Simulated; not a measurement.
**CH₆ClSbSi: one molecule under many settings**

Aim: run CH₆ClSbSi under a spread of inputs, and see what each costs and gives.

The runs use an electronic-structure code, Gaussian basis; the settings change from run to run.

## 1. The molecule

The geometry comes from an earlier relaxation with PBE0-D4 in a triple-zeta def2 set; it is a stationary point, not always the lowest conformer. Sb takes a core potential in def2 sets; no spin-orbit term is included.

SMILES `C[SiH](Cl)[SbH2]`, 10 atoms, charge 0, spin multiplicity 1.

Atoms are counted from 1 here; the program's logs count them from 0.

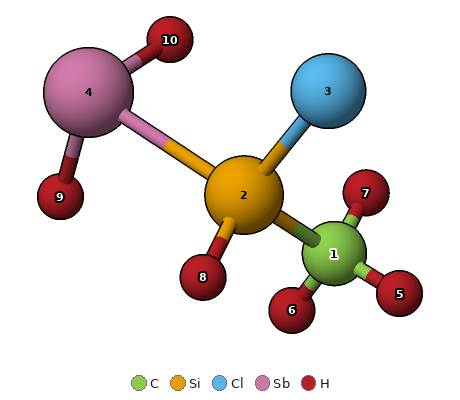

The geometry (carbon green, silicon amber, chlorine blue, antimony pink, hydrogen red); atoms are numbered from 1 in the order of the file.

## 2. B97M-V/def2-TZVPD

Options: atoms shaken by 0.15 Å, density fitting with def2-universal-jkfit.

Contents of in.yaml:

```yaml
crystal:
  periodic: [false, false, false]
  atoms:
    - {symbol: C, position_ang: [-0.611026, -0.144105, -1.028009]}
    - {symbol: Si, position_ang: [0.116416, -1.034110, 0.314478]}
    - {symbol: Cl, position_ang: [1.690024, -2.256118, -0.228889]}
    - {symbol: Sb, position_ang: [1.540510, 0.920834, 1.621368]}
    - {symbol: H, position_ang: [-1.364938, -0.988162, -1.533955]}
    - {symbol: H, position_ang: [-1.891951, 0.702890, -0.834262]}
    - {symbol: H, position_ang: [-0.129998, 0.617059, -1.850514]}
    - {symbol: H, position_ang: [-0.883864, -1.392880, 1.537064]}
    - {symbol: H, position_ang: [-0.077340, 1.851769, 2.040306]}
    - {symbol: H, position_ang: [1.900207, 1.597262, 0.159609]}
basis:
  gaussian: {orbitals: def2-TZVPD, fitting: {mean_field: def2-universal-jkfit}}
hamiltonian: {xc: {name: B97M-V}}
output: {forces: true}
```

Launch:

```console
$ dft run in.yaml --threads 4 --pin off --events-out ev --progress --plain --max-ram 10444MiB
```

The log of the run (excerpt; [...] marks lines left out):

```text
Functional definition: B97M-V
  name "B97M-V"
  cite "Mardirossian & Head-Gordon, J. Chem. Phys. 142, 074111 (2015) doi:10.1063/1.4907719"
  cite "Becke, J. Chem. Phys. 107, 8554 (1997) doi:10.1063/1.475007"
  cite "Vydrov & Van Voorhis, J. Chem. Phys. 133, 244103 (2010) doi:10.1063/1.3521275"
  # Of w^i u^j: cxij and so on, Table III.
[...]
  gx(w, u) = cx00 + cx01*u + cx02*u^2 + (cx10 + cx11*u)*w
  gss(w, u) = css00 + css02*u^2 + css10*w + (css32*w^3 + css42*w^4)*u^2
  gos(w, u) = cos00 + cos01*u + cos03*u^3 + cos10*w + cos32*w^3*u^2
[...]
      + integral(e_c_pw_mod_opposite_spin*gos(b97_w_opposite, b97_u_opposite)) + vv10(b, c)
657 factors; integrals over basis functions are off by at most 8.4e-1 eV
[...]
mean field -28066.87770805 eV, -1031.4387313577 hartree, gradient 2.8e-5 eV, S^2 0.000000; 0 other end points of the search recorded, 0 dependent functions left out
[...]
reference -28066.87779872 eV, -1031.4387346900 hartree; 33, 33 occupied and 203, 203 virtual orbitals, 657 factors
Total energy: -28066.87779872 eV, -1031.4387346900 hartree
Atom 0 at    -0.611026    -0.144105    -1.028009 Å, force    -6.206067     2.252107    -4.544383 eV/Å
Atom 1 at     0.116416    -1.034110     0.314478 Å, force     1.293113     1.913916     3.905321 eV/Å
Atom 2 at     1.690024    -2.256118    -0.228889 Å, force    -0.705222    -0.319511    -0.133815 eV/Å
Atom 3 at     1.540510     0.920834     1.621368 Å, force    -1.747144    -0.610619     1.302730 eV/Å
Atom 4 at    -1.364938    -0.988162    -1.533955 Å, force     2.173552     1.996104     0.284511 eV/Å
Atom 5 at    -1.891951     0.702890    -0.834262 Å, force     3.764480    -2.251061     0.339971 eV/Å
Atom 6 at    -0.129998     0.617059    -1.850514 Å, force    -0.854016    -2.600698     2.204545 eV/Å
Atom 7 at    -0.883864    -1.392880     1.537064 Å, force     0.894204    -0.361121    -1.764469 eV/Å
Atom 8 at    -0.077340     1.851769     2.040306 Å, force     1.415645    -0.667259    -0.634785 eV/Å
Atom 9 at     1.900207     1.597262     0.159609 Å, force    -0.028545     0.648143    -0.959627 eV/Å
Dipole moment:    -0.278379    -0.127791    -0.315729 e Å
```

It took 13 s on 4 threads of Arm Neoverse V1, shared host.

Largest force 8.015 eV/Å, dipole 2.11 D.

## 3. PBEsol/def2-TZVPD

This run has atoms shaken by 0.08 Å, D3(BJ) dispersion.

Contents of in.yaml:

```yaml
crystal:
  periodic: [false, false, false]
  atoms:
    - {symbol: C, position_ang: [-1.009190, -0.186830, -0.986247]}
    - {symbol: Si, position_ang: [0.070815, -0.726501, 0.395236]}
    - {symbol: Cl, position_ang: [1.387353, -2.247527, -0.259019]}
    - {symbol: Sb, position_ang: [1.563313, 1.172088, 1.532732]}
    - {symbol: H, position_ang: [-1.508186, -1.060513, -1.501936]}
    - {symbol: H, position_ang: [-1.688705, 0.535187, -0.501944]}
    - {symbol: H, position_ang: [-0.309084, 0.199788, -1.736274]}
    - {symbol: H, position_ang: [-0.643857, -1.499554, 1.422369]}
    - {symbol: H, position_ang: [0.080280, 2.116211, 1.589310]}
    - {symbol: H, position_ang: [1.812052, 1.978794, 0.004215]}
basis:
  gaussian: {orbitals: def2-TZVPD}
hamiltonian: {xc: {name: PBEsol}, dispersion: d3bj}
output: {forces: true}
```

Same command.

The log of the run (excerpt; [...] marks lines left out):

```text
Functional definition: PBEsol
  name "PBEsol"
  cite "Perdew et al., Phys. Rev. Lett. 100, 136406 (2008) doi:10.1103/PhysRevLett.100.136406"
  cite "Perdew, Burke & Ernzerhof, Phys. Rev. Lett. 77, 3865 (1996) doi:10.1103/PhysRevLett.77.3865"
  parent pbesol
[...]
1448 factors; their error is unknown
[...]
mean field -28019.01174911 eV, -1029.6796898114 hartree, gradient 4.1e-5 eV, S^2 0.000000; 0 other end points of the search recorded, 0 dependent functions left out
[...]
reference -28019.01181272 eV, -1029.6796921490 hartree; 33, 33 occupied and 203, 203 virtual orbitals, 1448 factors
Total energy: -28019.14385243 eV, -1029.6845445189 hartree
Atom 0 at    -1.009190    -0.186830    -0.986247 Å, force     0.010529    -0.987351    -0.383732 eV/Å
Atom 1 at     0.070815    -0.726501     0.395236 Å, force     1.317690    -0.489613     0.262205 eV/Å
Atom 2 at     1.387353    -2.247527    -0.259019 Å, force    -0.125678     0.387037    -0.048270 eV/Å
Atom 3 at     1.563313     1.172088     1.532732 Å, force    -0.837167     0.043528    -0.579273 eV/Å
Atom 4 at    -1.508186    -1.060513    -1.501936 Å, force     0.034137     0.679467     0.699974 eV/Å
Atom 5 at    -1.688705     0.535187    -0.501944 Å, force    -0.147571     0.136574    -0.673326 eV/Å
Atom 6 at    -0.309084     0.199788    -1.736274 Å, force    -0.209474     0.695783    -0.130248 eV/Å
Atom 7 at    -0.643857    -1.499554     1.422369 Å, force    -0.400386     0.035402     0.498666 eV/Å
Atom 8 at     0.080280     2.116211     1.589310 Å, force     0.298736    -0.212871     0.186766 eV/Å
Atom 9 at     1.812052     1.978794     0.004215 Å, force     0.059185    -0.287956     0.167238 eV/Å
Dipole moment:    -0.249103     0.281042     0.004538 e Å
```

Run time: 3.7 s. Hardware: 4 threads of Arm Neoverse V1, shared host.

Largest force 1.430 eV/Å, dipole 1.80 D.

## 4. BLYP/def2-TZVPP

Options: relativity set to none, high accuracy.

Contents of in.yaml:

```yaml
crystal:
  periodic: [false, false, false]
  atoms:
    - {symbol: C, position_ang: [-0.896718, -0.188125, -1.023040]}
    - {symbol: Si, position_ang: [0.128180, -0.787597, 0.410444]}
    - {symbol: Cl, position_ang: [1.490140, -2.183200, -0.288255]}
    - {symbol: Sb, position_ang: [1.475359, 1.045779, 1.611381]}
    - {symbol: H, position_ang: [-1.412339, -1.025726, -1.499167]}
    - {symbol: H, position_ang: [-1.642285, 0.529639, -0.671468]}
    - {symbol: H, position_ang: [-0.267062, 0.304272, -1.766250]}
    - {symbol: H, position_ang: [-0.723436, -1.492224, 1.404934]}
    - {symbol: H, position_ang: [0.061104, 2.004210, 1.723819]}
    - {symbol: H, position_ang: [1.870057, 1.741872, 0.100702]}
basis:
  gaussian: {orbitals: def2-TZVPP}
hamiltonian: {xc: {name: BLYP}, pseudopotentials: {relativity: none}}
accuracy: high
output: {forces: true}
```

Same command.

The log of the run (excerpt; [...] marks lines left out):

```text
Functional definition: BLYP
  name "BLYP"
  cite "Becke, Phys. Rev. A 38, 3098 (1988) doi:10.1103/PhysRevA.38.3098"
  cite "Lee, Yang & Parr, Phys. Rev. B 37, 785 (1988) doi:10.1103/PhysRevB.37.785"
[...]
4444 factors; integrals over basis functions are off by at most 4.1e-8 eV
[...]
mean field -28073.15929151 eV, -1031.6695752922 hartree, gradient 2.3e-8 eV, S^2 0.000000; 0 other end points of the search recorded, 0 dependent functions left out
[...]
reference -28073.15935347 eV, -1031.6695775693 hartree; 33, 33 occupied and 216, 216 virtual orbitals, 4444 factors
Total energy: -28073.15935347 eV, -1031.6695775693 hartree
Atom 0 at    -0.896718    -0.188125    -1.023040 Å, force    -0.125844     0.038648    -0.125484 eV/Å
Atom 1 at     0.128180    -0.787597     0.410444 Å, force    -0.262125    -0.013998     0.214656 eV/Å
Atom 2 at     1.490140    -2.183200    -0.288255 Å, force     0.374678    -0.424411    -0.186801 eV/Å
Atom 3 at     1.475359     1.045779     1.611381 Å, force     0.399005     0.038111     0.473940 eV/Å
Atom 4 at    -1.412339    -1.025726    -1.499167 Å, force    -0.095570    -0.095543    -0.094746 eV/Å
Atom 5 at    -1.642285     0.529639    -0.671468 Å, force    -0.123980     0.101503     0.014272 eV/Å
Atom 6 at    -0.267062     0.304272    -1.766250 Å, force     0.056586     0.071320    -0.122511 eV/Å
Atom 7 at    -0.723436    -1.492224     1.404934 Å, force    -0.060225    -0.032910     0.050023 eV/Å
Atom 8 at     0.061104     2.004210     1.723819 Å, force    -0.227863     0.181157     0.021162 eV/Å
Atom 9 at     1.870057     1.741872     0.100702 Å, force     0.065337     0.136122    -0.244512 eV/Å
Dipole moment:    -0.221838     0.188539    -0.004572 e Å
```

It took 19 s on 4 threads of Arm Neoverse V1, shared host; peak memory 1.6 GiB.

Largest force 0.621 eV/Å, dipole 1.40 D.

## 5. CCSDT/STO-3G

Set apart from the defaults: correlated electrons set to all, 4 DIIS vectors, the search for lower states set to full.

Changes to in.yaml since step 4:

```diff
@@ -14,5 +14,5 @@
 basis:
-  gaussian: {orbitals: def2-TZVPP}
-hamiltonian: {xc: {name: BLYP}, pseudopotentials: {relativity: none}}
-accuracy: high
-output: {forces: true}
+  gaussian: {orbitals: STO-3G}
+hamiltonian: {xc: {name: HF}}
+correlation: {method: ccsdt, electrons: all, diis_vectors: 4}
+scf: {lower_state_search: full}
```

Same command.

The log of the run (excerpt; [...] marks lines left out):

```text
Functional definition: HF
  name "HF"
  cite "Fock, Z. Phys. 61, 126 (1930) doi:10.1007/BF01340294"
  parent pbe
[...]
888 factors; integrals over basis functions are off by at most 9.0e-8 eV
[...]
mean field -191365.06599322 eV, -7032.5364633502 hartree, gradient 1.6e-6 eV, S^2 0.000000; 0 other end points of the search recorded, 0 dependent functions left out
reference -191365.06599322 eV, -7032.5364633502 hartree; 47, 47 occupied and 9, 9 virtual orbitals, 888 factors
second order -3.50054413 eV of doubles, -0.00000000 eV of singles
cycle   1  -4.32035243 eV  change   -8.2e-1 eV  update   7.8e-2
[...]
cycle  11  -4.81631829 eV  change   -6.8e-6 eV  update   1.6e-6
Total energy: -191369.88231151 eV, -7032.7134597828 hartree
```

It took 44 s on 4 threads of Arm Neoverse V1, shared host; peak memory 0.89 GiB.

T1 0.003.

## 6. BLYP/def2-SVP

Options: multiplicity 3, a point charge of 2.00 e beside it, D4 dispersion.

Changes to in.yaml since step 5:

```diff
@@ -14,5 +14,4 @@
 basis:
-  gaussian: {orbitals: STO-3G}
-hamiltonian: {xc: {name: HF}}
-correlation: {method: ccsdt, electrons: all, diis_vectors: 4}
-scf: {lower_state_search: full}
+  gaussian: {orbitals: def2-SVP, point_charges: [{charge: 2.00, position_ang: [5.990, 0.636, -0.020]}]}
+magnetization: {spin_polarized: true, initial_magnetization: 2}
+hamiltonian: {xc: {name: BLYP}, dispersion: d4}
```

The command is unchanged.

The log of the run (excerpt; [...] marks lines left out):

```text
Functional definition: BLYP
  name "BLYP"
  cite "Becke, Phys. Rev. A 38, 3098 (1988) doi:10.1103/PhysRevA.38.3098"
  cite "Lee, Yang & Parr, Phys. Rev. B 37, 785 (1988) doi:10.1103/PhysRevB.37.785"
[...]
1213 factors; their error is unknown
[...]
mean field -28059.92022997 eV, -1031.1830487542 hartree, gradient 6.4e-6 eV, S^2 2.002695; 8 other end points of the search recorded, 0 dependent functions left out
reference -28059.92059900 eV, -1031.1830623158 hartree; 34, 32 occupied and 72, 74 virtual orbitals, 1213 factors
Total energy: -28060.52173070 eV, -1031.2051534983 hartree
```

Wall time 12 s (4 threads of Arm Neoverse V1, shared host).

⟨S²⟩ 2.003.

(Part 1 of 2 ends here.)
